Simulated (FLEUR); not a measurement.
# EuS: which magnetic order is lowest, part 3 of 3

Aim: find out whether EuS carries moments, and which collinear order costs least.

FLEUR MaX-R8.1; PBE with U = 6.7 eV, J = 0.7 eV on Eu f; all-electron FLAPW, Dirac cores, scalar-relativistic bands.

So far, largest spin moment in the muffin-tin sphere (μB): step 2 (order 1, typed as ferro +) 6.94; step 3 (order 2, typed as antiferro q=(0,1/2,1/2) +-) 6.94; step 4 (order 3, typed as antiferro q=(0,0,1/2) +-) 6.95.

The database entry behind the starting cell differs from later determinations by our own check (0.1 to 0.3 % short, probably kX units), so it need not match the best structure at ambient conditions.

**6. Spin–orbit coupling, moments along [001]**

Level of this step: PBE with U = 6.7 eV, J = 0.7 eV on Eu f; all-electron FLAPW, Dirac cores, scalar-relativistic bands with spin-orbit coupling (FLEUR).

Spin–orbit coupling ties the spins to the lattice and lets orbital moments form.

A new self-consistent run of the start ferro +, with the moments along z. Here n_mmp_mat seeds f states of whole m by Hund's three rules. The k list default-1 (kpts.xml, not shown) is a Γ-centred 6×6×6 mesh.

Contents of inp.xml:

```
<?xml version="1.0" encoding="UTF-8" standalone="no"?>
<fleurInput fleurInputVersion="0.39">
   <comment>
      EuS
   </comment>
   <calculationSetup>
      <cutoffs Kmax="3.6" Gmax="10.8" GmaxXC="10.8" numbands="63"/>
      <scfLoop itmax="130" minDistance="0.0001" maxIterBroyd="15" imix="Anderson" alpha="0.05" precondParam="0.0" spinf="2.0" sdNocoIR="T"/>
      <coreElectrons ctail="T" frcor="F" kcrel="0" coretail_lmax="0"/>
      <xcFunctional name="pbe" relativisticCorrections="F"/>
      <magnetism jspins="2"/>
      <soc l_soc="T" theta="0.0" phi="0.0" spav="F"/>
      <expertModes spex="0" secvar="F"/>
      <geometryOptimization l_f="F" forcealpha="1.0" forcemix="BFGS" epsdisp="0.00001" epsforce="0.00001"/>
      <ldaU l_linMix="F" mixParam="0.05" spinf="1.0"/>
   </calculationSetup>
   <cell>
      <bzIntegration valenceElectrons="23.0" mode="hist" fermiSmearingEnergy="0.00293995">
         <kPointListSelection listName="default-1"/>
         <xi:include xmlns:xi="http://www.w3.org/2001/XInclude" href="kpts.xml"> </xi:include>
      </bzIntegration>
      <xi:include xmlns:xi="http://www.w3.org/2001/XInclude" href="sym.xml"> </xi:include>
      <bulkLattice scale="1.0">
         <bravaisMatrix>
            <row-1>    0.0000000000000000     5.6285492621210995     5.6285492621210995</row-1>
            <row-2>    5.6285492621210995     0.0000000000000000     5.6285492621210995</row-2>
            <row-3>    5.6285492621210995     5.6285492621210995     0.0000000000000000</row-3>
         </bravaisMatrix>
      </bulkLattice>
   </cell>
   <atomSpecies>
      <species name="Europium (7.000" element="Eu" atomicNumber="63">
         <mtSphere radius="2.8" gridPoints="925" logIncrement="0.014"/>
         <atomicCutoffs lmax="10" lnonsphr="8"/>
         <electronConfig flipSpins="F">
            <coreConfig>(1s1/2) (2s1/2) (2p1/2) (2p3/2) (3s1/2) (3p1/2) (3p3/2) (4s1/2) (3d3/2) (3d5/2) (4p1/2) (4p3/2) (4d3/2) (4d5/2)</coreConfig>
            <valenceConfig>(5s1/2) (5p1/2) (5p3/2) (6s1/2) (4f5/2) (4f7/2)</valenceConfig>
            <stateOccupation state="(4f5/2)" spinUp="3.0" spinDown="0.0"/>
            <stateOccupation state="(4f7/2)" spinUp="4.0" spinDown="0.0"/>
         </electronConfig>
         <energyParameters s="6" p="6" d="5" f="4"/>
         <ldaU l="3" U="6.7" J="0.7" l_amf="F"/>
         <lo type="SCLO" l="0" n="5" eDeriv="0"/>
         <lo type="SCLO" l="1" n="5" eDeriv="0"/>
      </species>
      <species name="Sulfur (S)" element="S" atomicNumber="16">
         <mtSphere radius="2.17" gridPoints="717" logIncrement="0.016"/>
         <atomicCutoffs lmax="8" lnonsphr="6"/>
         <electronConfig flipSpins="F">
            <coreConfig>(1s1/2) (2s1/2) (2p1/2) (2p3/2)</coreConfig>
            <valenceConfig>(3s1/2) (3p1/2) (3p3/2)</valenceConfig>
            <stateOccupation state="(3p1/2)" spinUp="0.666667" spinDown="0.666667"/>
            <stateOccupation state="(3p3/2)" spinUp="1.333333" spinDown="1.333333"/>
         </electronConfig>
         <energyParameters s="3" p="3" d="3" f="4"/>
      </species>
   </atomSpecies>
   <atomGroups>
      <atomGroup species="Europium (7.000">
         <relPos label="                   1">.0000000000 .0000000000 .0000000000</relPos>
         <force calculate="T" relaxXYZ="TTT"/>
      </atomGroup>
      <atomGroup species="Sulfur (S)">
         <relPos label="                   2">1.000/2.000 1.000/2.000 1.000/2.000</relPos>
         <force calculate="T" relaxXYZ="TTT"/>
      </atomGroup>
   </atomGroups>
   <output dos="F" band="F" slice="F">
      <bandDOS minEnergy="-.5*Htr" maxEnergy="0.5*Htr" sigma="0.015" storeEVData="T"/>
      <plotting iplot="0" polar="F">
         <plot TwoD="T" vec1="  1.0  0.0  0.0" vec2="  0.0  1.0  0.0" vec3="  0.0  0.0  1.0" zero="  0.0  0.0  0.0" file="plot"/>
      </plotting>
      <moessbauerParams electricFieldGradient="F" isomerShift="F" coreHyperfine="F" valenceHyperfine="F"/>
   </output>
</fleurInput>
```

Contents of crystal.txt:

```
EuS
&input film=F cartesian=F /
0.00000000000  2.97850000000  2.97850000000
2.97850000000  0.00000000000  2.97850000000
2.97850000000  2.97850000000  0.00000000000
1.8897261246
1.0 1.0 1.0

2
63 0.00000000000  0.00000000000  0.00000000000 : 7.000
16 0.50000000000  0.50000000000  0.50000000000

&soc 0.0000000 0.0000000 /
&kpt div1=6 div2=6 div3=6 gamma=T /
```

Command:

```console
OMP_NUM_THREADS=1 inpgen -f crystal.txt > inpgen.log  # inp.xml is then edited as shown
OMP_NUM_THREADS=1 mpirun -n 4 fleur_MPI > fleur.log
```

Output:

```text
[banner, memory and clock lines left out]
Welcome to FLEUR        (www.flapw.de)
      MaX-Release 8.1          (www.max-centre.eu)

 ========== k-point set info ==========
 Selected k-point list: default-1
 k-point list type: mesh
 6 x 6 x 6
 Number of k points: 36

 [... set-up left out ...]
 Iteration:     1   Distance:       6.69965494 me/bohr^3
 Iteration:     2   Distance:       5.93417554 me/bohr^3
 Iteration:     3   Distance:       2.81997171 me/bohr^3
 Iteration:     4   Distance:       2.26715655 me/bohr^3
 Iteration:     5   Distance:       1.47409925 me/bohr^3
 Iteration:     6   Distance:       0.35072026 me/bohr^3
 Iteration:     7   Distance:       0.28538488 me/bohr^3
 Iteration:     8   Distance:       0.05959413 me/bohr^3
 Iteration:     9   Distance:       0.03918185 me/bohr^3
 Iteration:    10   Distance:       0.00907314 me/bohr^3
 Iteration:    11   Distance:       0.00675307 me/bohr^3
 Iteration:    12   Distance:       0.00187811 me/bohr^3
 Iteration:    13   Distance:       0.00063112 me/bohr^3
 Iteration:    14   Distance:       0.00043049 me/bohr^3
 Iteration:    15   Distance:       0.00006292 me/bohr^3

 ********************************************************************
 Run finished successfully
 Stop message:
   all done
 ********************************************************************

--- out.xml (last complete iteration) ---
<iteration numberForCurrentRun="   15" overallNumber="   15">
         [... left out ...]
         <bandgap value="0.5986609995" units="eV"/>
         <sumValenceSingleParticleEnergies value="-2.8775377453" units="Htr"/>
         <FermiEnergy value="0.2439872623" units="Htr"/>
         [... left out ...]
         <magneticMomentsInMTSpheres units="muBohr">
            <globalMagMoment atomType="1" vec="0.00000   0.00000   6.93641"/>
            <globalMagMoment atomType="2" vec="0.00000   0.00000  -0.06093"/>
         </magneticMomentsInMTSpheres>
         <orbitalMomentsInMTSpheres units="muBohr">
            <globalMagMoment atomType="1" vec="0.00000   0.00000  -0.01214"/>
            <globalMagMoment atomType="2" vec="0.00000   0.00000  -0.00036"/>
         </orbitalMomentsInMTSpheres>
         [... left out ...]
         <totalEnergy value="   -11251.8379626314" units="Htr">
            <sumOfEigenvalues value="    -6896.8786073853">
               <coreElectrons value="-6894.0010696400"/>
               <valenceElectrons value="-2.8775377453"/>
            </sumOfEigenvalues>
         [... left out ...]
            <freeEnergy value="-11251.8379719211"/>
            <extrapolationTo0K value="-11251.8379672763"/>
         </totalEnergy>
         [... left out ...]
         <ldaUDensityMatrixConvergence>
            <distance spin="1" distance="0.000001"/>
            <distance spin="2" distance="0.000000"/>
         </ldaUDensityMatrixConvergence>
         <densityConvergence units="me/bohr^3">
            <chargeDensity spin="1" distance="0.0000336439"/>
            <chargeDensity spin="2" distance="0.0000324356"/>
            <overallChargeDensity distance="0.0000629213"/>
            <spinDensity distance="0.0000202206"/>
         </densityConvergence>
      </iteration>
```

Elapsed: 27 s, on 4 MPI ranks of Intel Xeon Platinum 8488C (Sapphire Rapids), shared host; peak memory 0.32 GiB.

Spin moment in the muffin-tin sphere by atom:

```tsv
atom	spin moment in the muffin-tin sphere (μB)
Eu1	6.94
S2	-0.06
```

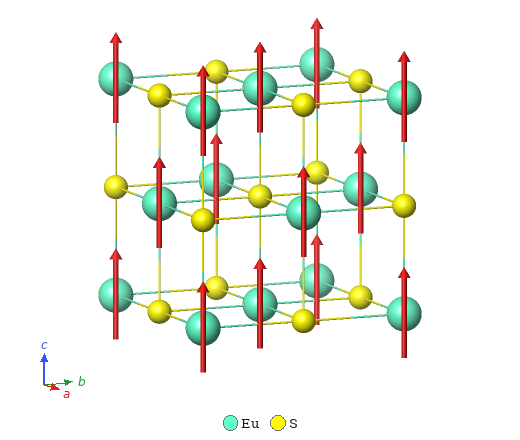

Spin moment in the muffin-tin sphere as arrows, the longest 6.94 μB. Up and down stand for the sign. Arrows give size and sign along the axis of quantisation, drawn up and down the page. Some periodic images of atoms are drawn too.

Numbers from this step:

```
free energy                                                       : -306178.1090 eV
program's band gap on this mesh (in a metal only a level spacing) : 0.5987 eV
magnetization                                                     : 6.993 μB
final state                                                       : ferromagnetic, with opposed induced moments
orbital moment along the spin                                     : -0.01214 μB
```

Orbital moment in the sphere, along the spin axis by atom:

```tsv
atom	orbital moment in the sphere, along the spin axis (μB)
Eu1	-0.0121
S2	-0.0004
```

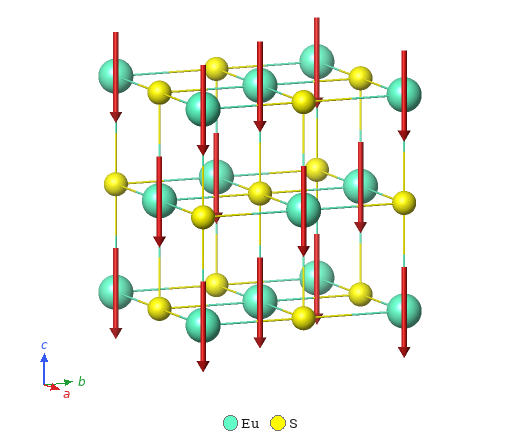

Orbital moment in the sphere, along the spin axis as arrows, the longest 0.0121 μB. Up and down stand for the sign. Arrows give size and sign along the axis of quantisation, drawn up and down the page. Some periodic images of atoms are drawn too.

**7. Results**

```
lowest state found                                                          : ferromagnetic (typed ferro +)
largest site spin moment                                                    : 6.94 μB
next finished state                                                         : antiferromagnetic, 2.06 meV a seeded atom higher
orbital moment on the atom of largest spin, along its spin (spin–orbit run) : -0.0121 μB
spin plus orbital moment                                                    : Eu 6.92 μB
```

**Reading.** The lowest state found is ferromagnetic, reached from the start ferro +, with moments up to 6.94 μB. The two lowest states lie so close that the mesh, the functional or spin–orbit coupling could swap them. The shell is near half filling, where Hund's rules give no orbital moment. This is the lowest of 3 finished starts, no proof of the ground state. The f shell is half filled, so the spin-only picture is fair.

[Logs and program files are shortened in this print: banners, set-up blocks, solver, clock and traceback lines can be left out without a mark of their own.]

[Logs are printed without paths, hosts, clocks, repeated set-up lines and the standing remarks that a program may print on its own settings, such as how far it seeks lower states.]

[Hosts, paths, dates, database ids (printed as entryN), source tags and the programs' standing remarks are cut or masked in the printed files.]

[Where a cell is said to come from a database of computed structures, the database is the Materials Project.]
